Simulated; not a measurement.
# Gd: magnetic order against temperature

Gd in the cubic space group Im3̄m; a = 4.050 Å. Classical Heisenberg spins (512 of them), simulated by Monte Carlo with exchange couplings computed with LDA with a Hubbard term (U − J = 6.0 eV on Gd, a chosen value on which the result depends).

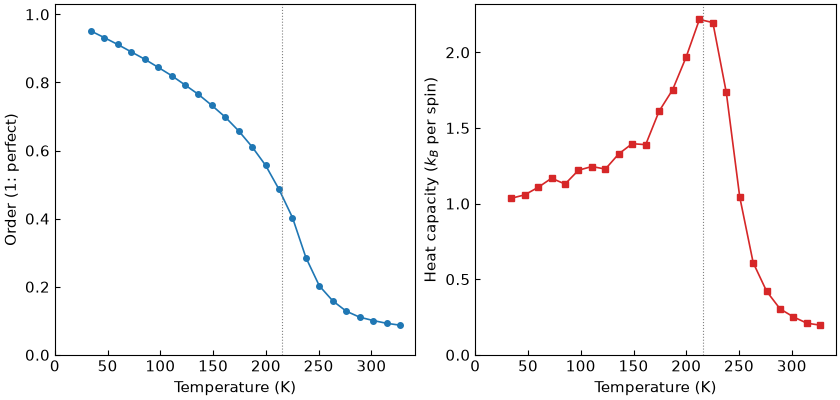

The heat capacity peaks near 215 K, where the ferromagnetic order breaks down. Mean-field theory with the same couplings puts the transition at 282 K, about 30 % higher, because it leaves out the fluctuations of neighbouring spins. Couplings and temperature belong to the order that was computed; the real material may order differently. Above the peak a little order remains because the simulated piece of crystal is finite, and the scatter of the points is statistical. Towards low temperature the heat capacity tends to one k_B per spin, not to zero: the spins are classical vectors.

Gd normally takes another structure (P6₃/mmc).

The underlying crystal structure is not the ambient form of Gd, or its cell was measured under non-ambient conditions.

The run (SCF, exchange couplings and bands, from a saved state, LDA+U, spin-polarised, Gd, 1 atom, k-mesh 12×12×12, cutoff 420 eV) took 3.7 min on 2 threads of Arm Neoverse V2, shared host. The earlier runs whose files it reads are not counted.
